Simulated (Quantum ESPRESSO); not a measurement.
# CaO (Lime): phonons by linear response, part 3 of 3

How does CaO (Lime) vibrate, and is this structure a minimum?

Quantum ESPRESSO 7.5; DFT LDA, scalar-relativistic, plane waves, PseudoDojo norm-conserving pseudopotentials.

So far, highest frequency (cm⁻¹): step 7 (dispersion) 571. The relaxed cell has a = 4.704 Å (conventional setting).

**9. Zone-centre analysis (continued)**

Degenerate modes summed, no LO-TO term. Lines of the infrared spectrum (strongest = 100):

```csv
position (cm⁻¹),lines merged,label,"IR intensity, relative"
291,3,T1u,100
```

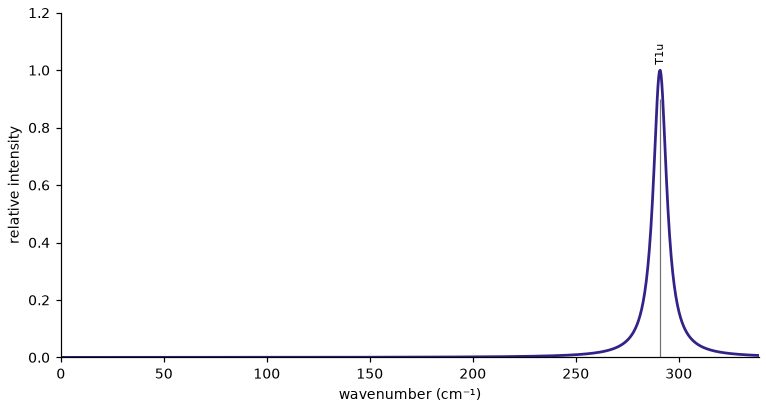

The infrared spectrum, broadened with Lorentzians of width 8 cm⁻¹; bars mark the lines.

Static dielectric tensor (ions relaxed, fixed cell):

```
14.92  0.00  0.00
 0.00 14.92  0.00
 0.00  0.00 14.92
```

The rule moves no optical mode by more than 0.1 cm⁻¹.

**10. Sum rules set otherwise: a sum rule for molecules or wires on a crystal**

This rule also removes rotations, which suits molecules and not a crystal; it is tried to see the harm.

The input, dynmat.in:

```
 &input
    fildyn='x.dyn1',
    asr='zero-dim',
    fileig='dynmat.eig',
    lperm=.true.,
 /
```

Run with:

```sh
> dynmat.x -in dynmat.in > dynmat.out
```

Log:

```text
[banner, memory and clock lines left out]
Program DYNMAT v.7.5

     Reading Dynamical Matrix from file x.dyn1
     ...Force constants read
     ...epsilon and Z* read
     Acoustic Sum Rule: || Z*(ASR) - Z*(orig)|| =    4.757139E+00
     Acoustic Sum Rule: ||dyn(ASR) - dyn(orig)||=    2.071553E-01
     A direction for q was not specified:TO-LO splitting will be absent

     Polarizability (A^3 units)
     multiply by 0.511132 for Clausius-Mossotti correction
         5.942174    0.000000    0.000000
        -0.000000    5.942174   -0.000000
         0.000000    0.000000    5.942174

     IR activities are in (D/A)^2/amu units

# mode   [cm-1]    [THz]      IR
    1     -0.00   -0.0000    0.0000
    2     -0.00   -0.0000    0.0000
    3      0.00    0.0000    0.0000
    4      0.00    0.0000    0.0000
    5      0.00    0.0000    0.0000
    6    290.91    8.7212   11.4153

Electronic dielectric permittivity tensor (relative, adimensional)
         3.869320    0.000000    0.000000
        -0.000000    3.869320   -0.000000
         0.000000    0.000000    3.869320

 ... with zone-center polar mode contributions
         7.554225   -3.684906   -3.684906
        -3.684906    7.554225    3.684906
        -3.684906    3.684906    7.554225
```

Run time: 0.46 s. Hardware: 1 thread of Arm Neoverse V1, shared host.

The program raised no error, yet the settings are not those of a careful run.

The fault: a sum rule for molecules or wires on a crystal; 2 optical modes are projected out to zero frequency, as if they were rotations, and the static dielectric tensor is spoilt.

For a crystal the rule has to be 'simple' or 'crystal'.

Zone-centre frequencies as printed; negative means imaginary. Modes:

```csv
mode,frequency (cm⁻¹)
1,0
2,0
3,0
4,0
5,0
6,290.9
```

**11. Modes along a direction of q (1 0 0)**

A longitudinal polar mode sets up a macroscopic field that stiffens it; the term hangs on the direction from which q goes to zero.

The input, dynmat.in:

```
 &input
    fildyn='x.dyn1',
    asr='simple',
    fileig='dynmat.eig',
    q(1)=1.0,
    q(2)=0.0,
    q(3)=0.0,
 /
```

Run with:

```sh
> dynmat.x -in dynmat.in > dynmat.out
```

Log:

```text
[banner, memory and clock lines left out]
Program DYNMAT v.7.5

     Reading Dynamical Matrix from file x.dyn1
     ...Force constants read
     ...epsilon and Z* read

     Polarizability (A^3 units)
     multiply by 0.511132 for Clausius-Mossotti correction
         5.942174    0.000000    0.000000
        -0.000000    5.942174   -0.000000
         0.000000    0.000000    5.942174

     IR activities are in (D/A)^2/amu units

# mode   [cm-1]    [THz]      IR
    1      0.00    0.0000    0.0000
    2      0.00    0.0000    0.0000
    3      0.00    0.0000    0.0000
    4    290.90    8.7211   11.4153
    5    290.90    8.7211   11.4153
    6    571.32   17.1278   11.4153
```

The job ended after 0.46 s (1 thread).

Numbers from this step:

- highest mode moved by the LO-TO term: 571.3 cm⁻¹

Zone-centre frequencies as printed; negative means imaginary. Modes:

```csv
mode,frequency (cm⁻¹)
1,0
2,0
3,0
4,290.9
5,290.9
6,571.3
```

The field moves one mode, from 291 to 571 cm⁻¹; the others stay.

**12. The dispersion under another sum rule (asr no)**

The sum rule corrects the force constants themselves, so it can shift branches at any wavevector, low ones most.

The input, matdyn.in:

```
 &input
    asr='no',
    flfrc='x.fc',
    flfrq='x.freq',
    flvec='x.modes',
    q_in_band_form=.true.,
    q_in_cryst_coord=.true.,
 /
8
  0.0000000   0.0000000   0.0000000   8  ! GAMMA
 -0.0000000   0.5000000   0.5000000   8  ! X
 -0.0000000   0.6250000   0.3750000   1  ! U
 -0.3750000   0.3750000  -0.0000000   8  ! K
  0.0000000   0.0000000   0.0000000   8  ! GAMMA
 -0.0000000   0.5000000  -0.0000000   8  ! L
 -0.2500000   0.5000000   0.2500000   8  ! W
 -0.0000000   0.5000000   0.5000000   1  ! X
```

Run with:

```sh
> matdyn.x -in matdyn.in > matdyn.out
```

Log:

```text
[banner, memory and clock lines left out]
Program MATDYN v.7.5

 mass for atomic type   1 not given; uses mass from file x.fc
 mass for atomic type   2 not given; uses mass from file x.fc
```

Run time: 0.48 s. Hardware: 1 thread.

This step gave:

| Property | Result |
| --- | --- |
| lowest frequency on the path | 1.538 cm⁻¹ |

At the labelled points the branches move by no more than 1.6 cm⁻¹.

**13. What came out**

- space group after relaxation: Fm-3m
- volume per atom: 13.0 Å³
- gap on the k-mesh: 3.45 eV
- highest optical zone-centre mode (no LO-TO term): 290.9 cm⁻¹
- highest mode moved by the LO-TO term: 571.3 cm⁻¹
- mean high-frequency dielectric constant: 3.87
- largest Born charge in size (third of the trace): 2.38 e
- mean static dielectric constant: 14.9
- q mesh: 4×4×4
- lowest mode on the q mesh (acoustic ones at the zone centre apart): 137.0 cm⁻¹
- zero-point energy per atom: 56.0 meV
- heat capacity at 300 K: 20.8 J/(mol atoms K)
- vibrational entropy at 300 K: 19.4 J/(mol atoms K)
- imaginary modes on the q mesh: none

**Reading.** CaO (Lime) is dynamically stable on the 4×4×4 mesh; its spectrum reaches 571 cm⁻¹. At the LDA level the optical modes of CaO (Lime) at the zone centre (no LO-TO term) lie at 291 cm⁻¹. Along the directions run, the highest mode that the macroscopic field moves lies at 571 cm⁻¹. Lattice motion raises the mean dielectric constant from 3.869 to 14.92. The Born charge of Ca is 2.379 e against a formal charge of +2, somewhat above it. The Lyddane-Sachs-Teller relation holds: (ωLO/ωTO)² is 3.86 and ε₀/ε∞ is 3.86. These are harmonic frequencies at zero temperature: anharmonic shifts and linewidths and thermal expansion are left out.

[Host names and launcher messages were left out of these logs when they were recorded.]

[Logs are printed without paths, hosts, clocks, repeated set-up lines and the standing remarks that a program may print on its own settings, such as how far it seeks lower states.]

[Hosts, paths, dates, database ids (printed as entryN), source tags and the programs' standing remarks are cut or masked in the printed files.]
